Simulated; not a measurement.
Single-point calculation, with input and output: CBrF₂ (charge +1)

CBrF₂, charge +1, computed with RKS PBE-D4/def2-TZVPP.

The geometry comes from this level: PBE0-D4/def2-TZVP.

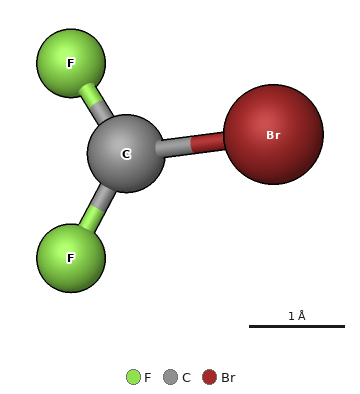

Figure 1. The structure (ball-and-stick view, seen at a tilt). Bond lengths as drawn: Br–C 1.78 Å and C–F 1.25 Å.

## Input file
```yaml
crystal:
  periodic: [false, false, false]
  atoms:
    - {symbol: F, position_ang: [-1.250420, -0.390319, -0.022972]}
    - {symbol: C, position_ang: [-0.040458, -0.092239, 0.044384]}
    - {symbol: F, position_ang: [0.678872, -0.912750, 0.649957]}
    - {symbol: Br, position_ang: [0.612006, 1.395309, -0.671369]}
basis:
  gaussian: {orbitals: def2-TZVPP}
total_charge: 1
hamiltonian: {xc: pbe, dispersion: d4}
```

Run on 2 threads of Intel Xeon @ 2.50GHz, 11 GiB of memory available, shared host.

Launch command:
```bash
dft run in.yaml --threads 2 --pin off --events-out ev --progress --plain --max-ram 4352MiB
```

## Output
```
Functional definition: PBE
  name "PBE"
  cite "Perdew, Burke & Ernzerhof, Phys. Rev. Lett. 77, 3865 (1996) doi:10.1103/PhysRevLett.77.3865"
  parent pbe
  parameter kappa = 0.804
  parameter beta = 0.06672455060314922
  exchange = pbe_x(kappa = kappa, mu = beta*pi^2/3)
  correlation = pbe_c(beta = beta)
868 factors; their error is unknown
mean field evaluation 1: about -76477.5495 eV, gradient 9.2e1 eV
mean field evaluation 2: about -76414.4697 eV, gradient 2.0e2 eV
mean field evaluation 4: about -76490.3153 eV, gradient 3.8e1 eV
mean field evaluation 8: about -76493.0855 eV, gradient 4.6e-2 eV
mean field evaluation 16: about -76493.0575 eV, gradient 3.7e-5 eV
mean field -76493.05748670 eV, -2811.0680137798 hartree, gradient 3.7e-5 eV, S^2 0.000000; 0 other end points of the search recorded, 0 dependent functions left out
reference -76493.05751121 eV, -2811.0680146803 hartree; 29, 29 occupied and 112, 112 virtual orbitals, 868 factors
Total energy: -76493.11979206 eV, -2811.0703034593 hartree
```

## Results in brief

| quantity | value |
| --- | --- |
| outcome | converged |
| total energy | −76493.1198 eV |
| mean-field energy | −76493.0575 eV |
| dispersion energy | −0.0623 eV |
| SCF solution under orbital rotations | stable |
| wall time | 1.8 s (CPU time 3.1 s) |
| peak memory | 0.16 GiB |
